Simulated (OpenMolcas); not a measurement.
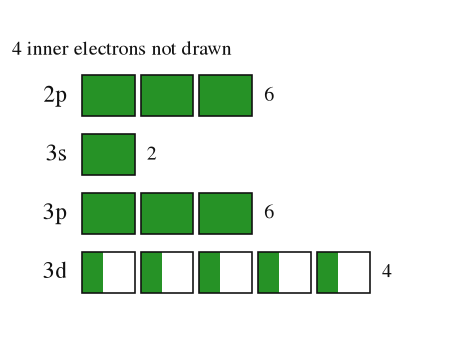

Fig. 1: The outer shells of the leading configuration of the lowest level: a box for each of the 2l + 1 orbitals, shaded by the share of the shell that is filled, with the electron count at the right.

Multiconfigurational calculation, with input and output: Mn³⁺

Mn³⁺, among 6 point charges of −0.65 e at 1.84 Å, octahedron (Oh), whose field is part of the energies. Computed at this level: state-averaged SS-CASPT2, IPEA shift 0.25, imaginary shift 0.1 hartree, closed shells 3s 3p correlated, active space 4 electrons in the shell 3d, basis ANO-RCC-VDZP, DKH2 scalar Hamiltonian, spin-orbit coupling by RASSI with atomic mean-field integrals (OpenMolcas).

**The input**
```
&GATEWAY
Coord
1

Mn 0.0 0.0 0.0
Basis=ANO-RCC-VDZP
Group=XYZ
NoMove
AngMom=0.0 0.0 0.0
AMFI
XField
3 Angstrom 0
1.840000 0.000000 0.000000 -0.650000
0.000000 1.840000 0.000000 -0.650000
0.000000 0.000000 1.840000 -0.650000
&SEWARD
&RASSCF
FileOrb=start.orb
Symmetry=1
Spin=5
nActEl=4 0 0
Inactive=3 6
Ras2=5 0
CIRoot=5 5 1
SDav=5
CIMx=300
Iter=120 100
PrWF=0.3
OrbListing=Nothing
MaxOrb=0
>>> COPY $Project.JobIph JOB001
&RASSCF
FileOrb=start.orb
Symmetry=1
Spin=3
nActEl=4 0 0
Inactive=3 6
Ras2=5 0
CIRoot=45 45 1
SDav=45
CIMx=300
Iter=120 100
PrWF=0.3
OrbListing=Nothing
MaxOrb=0
>>> COPY $Project.JobIph JOB002
&RASSCF
FileOrb=start.orb
Symmetry=1
Spin=1
nActEl=4 0 0
Inactive=3 6
Ras2=5 0
CIRoot=50 50 1
SDav=50
CIMx=300
Iter=120 100
PrWF=0.3
OrbListing=Nothing
MaxOrb=0
>>> COPY $Project.JobIph JOB003
&RASSI
NrOfJobIphs=3 5 45 50
1 2 3 4 5
1 2 3 4 5 6 7 8 9 10 11 12 13 14 15 16 17 18 19 20 21 22 23 24 25 26 27
28 29 30 31 32 33 34 35 36 37 38 39 40 41 42 43 44 45
1 2 3 4 5 6 7 8 9 10 11 12 13 14 15 16 17 18 19 20 21 22 23 24 25 26 27
28 29 30 31 32 33 34 35 36 37 38 39 40 41 42 43 44 45 46 47 48 49 50
IphNames
JOB001
JOB002
JOB003
EJob
SpinOrbit
DIPRint=1.0
SOCoupling=1000.0
Subsets=2
Property=9
'ANGMOM' 1 'ANGMOM' 2 'ANGMOM' 3 'MLTPL  1' 1 'MLTPL  1' 2 'MLTPL  1' 3
'AMFI' 1 'AMFI' 2 'AMFI' 3
SOProperty=3
'ANGMOM' 1 'ANGMOM' 2 'ANGMOM' 3
>>> COPY JOB001 $Project.JobIph
&CASPT2
Multistate=5 1 2 3 4 5
NoMult
Frozen=2 3
IPEA=0.25
Imaginary=0.1
MaxIter=60
WThr=0.0 0.3 0.05
PrWF=0.5
NoMix
>>> COPY JOB002 $Project.JobIph
&CASPT2
Multistate=45 1 2 3 4 5 6 7 8 9 10 11 12 13 14 15 16 17 18 19 20 21 22
23 24 25 26 27 28 29 30 31 32 33 34 35 36 37 38 39 40 41 42 43 44 45
NoMult
Frozen=2 3
IPEA=0.25
Imaginary=0.1
MaxIter=60
WThr=0.0 0.3 0.05
PrWF=0.5
NoMix
>>> COPY JOB003 $Project.JobIph
&CASPT2
Multistate=50 1 2 3 4 5 6 7 8 9 10 11 12 13 14 15 16 17 18 19 20 21 22
23 24 25 26 27 28 29 30 31 32 33 34 35 36 37 38 39 40 41 42 43 44 45 46
47 48 49 50
NoMult
Frozen=2 3
IPEA=0.25
Imaginary=0.1
MaxIter=60
WThr=0.0 0.3 0.05
PrWF=0.5
NoMix
```

The file start.orb holds starting orbitals from an earlier step. A driver script formed the levels outside the program, from RASSI's spin-orbit matrix and the CASPT2 energies (for multi-state variants, the effective Hamiltonian), averaged over the components of each term or state. The log and the time are those of the CASPT2 step.

Hardware: 1 thread of Arm Neoverse V2, 24 GiB of memory available, shared host.

Command:
```bash
OMP_NUM_THREADS=1 MOLCAS_MEM=1689 MOLCAS_PROJECT=a pymolcas a.inp > a.log  # once for each step of the input, in one work folder
```

**Output (extracts)**
```
--- CASPT2 ---
Orbital specifications:
      -----------------------

      Symmetry species                           1   2
                                                ag  au
      Frozen orbitals                            2   3
      Inactive orbitals                          1   3
      Active orbitals                            5   0
      Secondary orbitals                         7  13
      Deleted orbitals                           0   0
      Number of basis functions                 15  19
Type of calculation                        SS-CASPT2
      Fock operator                              state-specific
      IPEA shift                                 0.25
      Real shift                                 0.00
      Imaginary shift                            0.10
      The input orbitals will be transformed to quasi-canonical
Reference energy:       -1158.7734818605
      E2 (Non-variational):      -0.2595420457
      Shift correction:          -0.0000720232
      E2 (Variational):          -0.2596140689
      Total energy:           -1159.0330959294
      Residual norm:              0.0000007438
      Reference weight:           0.96130
      Contributions to the CASPT2 correlation energy
      Active & Virtual Only:         -0.0318969510
      One Inactive Excited:          -0.1266631886
      Two Inactive Excited:          -0.1009819061
Reference energy:       -1158.7734818605
      E2 (Non-variational):      -0.2596078699
      Shift correction:          -0.0000721225
      E2 (Variational):          -0.2596799924
      Total energy:           -1159.0331618529
      Residual norm:              0.0000007982
      Reference weight:           0.96127
      Contributions to the CASPT2 correlation energy
      Active & Virtual Only:         -0.0318966268
      One Inactive Excited:          -0.1267311821
      Two Inactive Excited:          -0.1009800611
::    CASPT2 Root  1     Total energy:  -1159.03309593
::    CASPT2 Root  2     Total energy:  -1159.03316185
::    CASPT2 Root  3     Total energy:  -1159.02439370
::    CASPT2 Root  4     Total energy:  -1159.02439141
::    CASPT2 Root  5     Total energy:  -1159.02439370
--- CASPT2 ---
Orbital specifications:
      -----------------------

      Symmetry species                           1   2
                                                ag  au
      Frozen orbitals                            2   3
      Inactive orbitals                          1   3
      Active orbitals                            5   0
      Secondary orbitals                         7  13
      Deleted orbitals                           0   0
      Number of basis functions                 15  19
Type of calculation                        SS-CASPT2
      Fock operator                              state-specific
      IPEA shift                                 0.25
      Real shift                                 0.00
      Imaginary shift                            0.10
      The input orbitals will be transformed to quasi-canonical
Reference energy:       -1158.6691871256
      E2 (Non-variational):      -0.2630941288
      Shift correction:          -0.0000802390
      E2 (Variational):          -0.2631743678
      Total energy:           -1158.9323614934
      Residual norm:              0.0000003850
      Reference weight:           0.96004
      Contributions to the CASPT2 correlation energy
      Active & Virtual Only:         -0.0322989306
      One Inactive Excited:          -0.1336625163
      Two Inactive Excited:          -0.0971326819
Reference energy:       -1158.6691871256
      E2 (Non-variational):      -0.2630896738
      Shift correction:          -0.0000804700
      E2 (Variational):          -0.2631701438
      Total energy:           -1158.9323572694
      Residual norm:              0.0000003855
      Reference weight:           0.96002
      Contributions to the CASPT2 correlation energy
      Active & Virtual Only:         -0.0323236107
      One Inactive Excited:          -0.1336523443
      Two Inactive Excited:          -0.0971137188
::    CASPT2 Root  1     Total energy:  -1158.93236149
::    CASPT2 Root  2     Total energy:  -1158.93235727
::    CASPT2 Root  3     Total energy:  -1158.93237457
::    CASPT2 Root  4     Total energy:  -1158.93018897
::    CASPT2 Root  5     Total energy:  -1158.93026905
::    CASPT2 Root  6     Total energy:  -1158.92680571
::    CASPT2 Root  7     Total energy:  -1158.92675179
::    CASPT2 Root  8     Total energy:  -1158.92675917
::    CASPT2 Root  9     Total energy:  -1158.92835837
::    CASPT2 Root 10     Total energy:  -1158.92836410
::    CASPT2 Root 11     Total energy:  -1158.92836177
::    CASPT2 Root 12     Total energy:  -1158.92471340
::    CASPT2 Root 13     Total energy:  -1158.92469549
::    CASPT2 Root 14     Total energy:  -1158.92465537
::    CASPT2 Root 15     Total energy:  -1158.92433207
::    CASPT2 Root 16     Total energy:  -1158.91949631
::    CASPT2 Root 17     Total energy:  -1158.91950724
::    CASPT2 Root 18     Total energy:  -1158.91950700
::    CASPT2 Root 19     Total energy:  -1158.91262334
::    CASPT2 Root 20     Total energy:  -1158.90808991
::    CASPT2 Root 21     Total energy:  -1158.90803202
::    CASPT2 Root 22     Total energy:  -1158.90806136
::    CASPT2 Root 23     Total energy:  -1158.90745420
::    CASPT2 Root 24     Total energy:  -1158.90753042
::    CASPT2 Root 25     Total energy:  -1158.90751528
::    CASPT2 Root 26     Total energy:  -1158.90730206
::    CASPT2 Root 27     Total energy:  -1158.90723213
::    CASPT2 Root 28     Total energy:  -1158.89969416
::    CASPT2 Root 29     Total energy:  -1158.89970074
::    CASPT2 Root 30     Total energy:  -1158.89969448
--- CASPT2 ---
Orbital specifications:
      -----------------------

      Symmetry species                           1   2
                                                ag  au
      Frozen orbitals                            2   3
      Inactive orbitals                          1   3
      Active orbitals                            5   0
      Secondary orbitals                         7  13
      Deleted orbitals                           0   0
      Number of basis functions                 15  19
Type of calculation                        SS-CASPT2
      Fock operator                              state-specific
      IPEA shift                                 0.25
      Real shift                                 0.00
      Imaginary shift                            0.10
      The input orbitals will be transformed to quasi-canonical
Reference energy:       -1158.6167579839
      E2 (Non-variational):      -0.2659472760
      Shift correction:          -0.0000838104
      E2 (Variational):          -0.2660310864
      Total energy:           -1158.8827890703
      Residual norm:              0.0000002608
      Reference weight:           0.95911
      Contributions to the CASPT2 correlation energy
      Active & Virtual Only:         -0.0316707530
      One Inactive Excited:          -0.1402724101
      Two Inactive Excited:          -0.0940041130
Reference energy:       -1158.6167579839
      E2 (Non-variational):      -0.2655197220
      Shift correction:          -0.0000831875
      E2 (Variational):          -0.2656029095
      Total energy:           -1158.8823608934
      Residual norm:              0.0000002718
      Reference weight:           0.95927
      Contributions to the CASPT2 correlation energy
      Active & Virtual Only:         -0.0315312532
      One Inactive Excited:          -0.1400829252
      Two Inactive Excited:          -0.0939055437
::    CASPT2 Root  1     Total energy:  -1158.88278907
::    CASPT2 Root  2     Total energy:  -1158.88236089
::    CASPT2 Root  3     Total energy:  -1158.88231906
::    CASPT2 Root  4     Total energy:  -1158.88186193
::    CASPT2 Root  5     Total energy:  -1158.88178840
::    CASPT2 Root  6     Total energy:  -1158.88001370
::    CASPT2 Root  7     Total energy:  -1158.88295113
::    CASPT2 Root  8     Total energy:  -1158.88290202
::    CASPT2 Root  9     Total energy:  -1158.88289356
::    CASPT2 Root 10     Total energy:  -1158.88061894
::    CASPT2 Root 11     Total energy:  -1158.87901844
::    CASPT2 Root 12     Total energy:  -1158.87901840
::    CASPT2 Root 13     Total energy:  -1158.87969141
::    CASPT2 Root 14     Total energy:  -1158.87422034
::    CASPT2 Root 15     Total energy:  -1158.87435145
::    CASPT2 Root 16     Total energy:  -1158.87428047
::    CASPT2 Root 17     Total energy:  -1158.87544944
::    CASPT2 Root 18     Total energy:  -1158.87529121
::    CASPT2 Root 19     Total energy:  -1158.86293512
::    CASPT2 Root 20     Total energy:  -1158.86332247
::    CASPT2 Root 21     Total energy:  -1158.86303742
::    CASPT2 Root 22     Total energy:  -1158.86378360
::    CASPT2 Root 23     Total energy:  -1158.86128263
::    CASPT2 Root 24     Total energy:  -1158.84497286
::    CASPT2 Root 25     Total energy:  -1158.84487674
::    CASPT2 Root 26     Total energy:  -1158.83331300
::    CASPT2 Root 27     Total energy:  -1158.83352224
::    CASPT2 Root 28     Total energy:  -1158.83361883
::    CASPT2 Root 29     Total energy:  -1158.81305120
::    CASPT2 Root 30     Total energy:  -1158.81339873
```

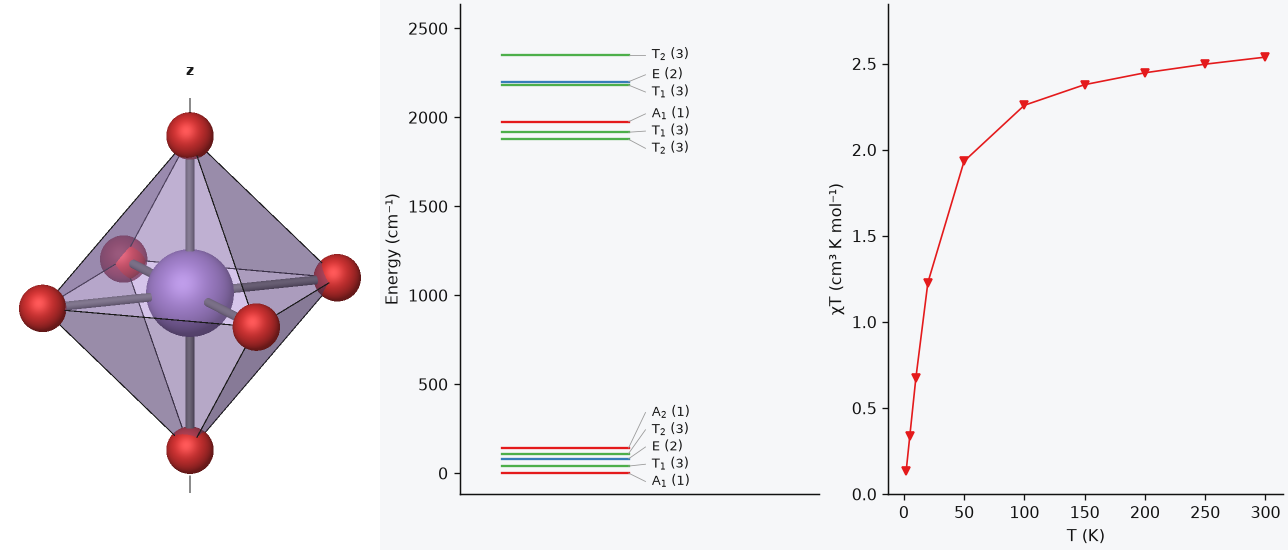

Fig. 2: Mn³⁺ (3d⁴) among 6 point charges of −0.65 e at 1.84 Å, arranged as: octahedron (Oh), with its levels and susceptibility. Labels give the representation in O, Td, D4 or D3 as the site allows (double group for half-integer spin) where it could be assigned and, in brackets, the degeneracy; spin-free states, where drawn, share the zero of the spin-orbit levels. Powder susceptibility by Van Vleck's formula. The ground level is A₁, non-degenerate, 100 % from states of spin multiplicity 5. The next level lies at 40 cm⁻¹ (T₁). χT is 0.135 cm³ K mol⁻¹ at 2 K and 2.54 at 300 K, an effective moment of 4.51 μB.

**Key numbers**

- outcome: converged
- energy of the lowest spin-free term: −1159.03313 hartree
- energy of the lowest spin-orbit level: −1159.03383 hartree
- CASPT2 correlation energy: −0.2596 hartree
- largest spread among components of a term: 147.7 cm⁻¹
- lowest reference weight: 0.946
- wall time: 5.9 s

**Notes**

The components of ¹T1, which symmetry makes degenerate, are split by 148 cm⁻¹ in CASPT2, and those of 8 more by over 50 cm⁻¹. This is an artefact; the levels of such states rest on averages and are uncertain by about as much. Caveats: orbital doublet at a regular site, Jahn-Teller distortion not allowed for; point charges lack covalency, field too small at true ligand charges; small active space favours high spin, ground spin may be wrong.
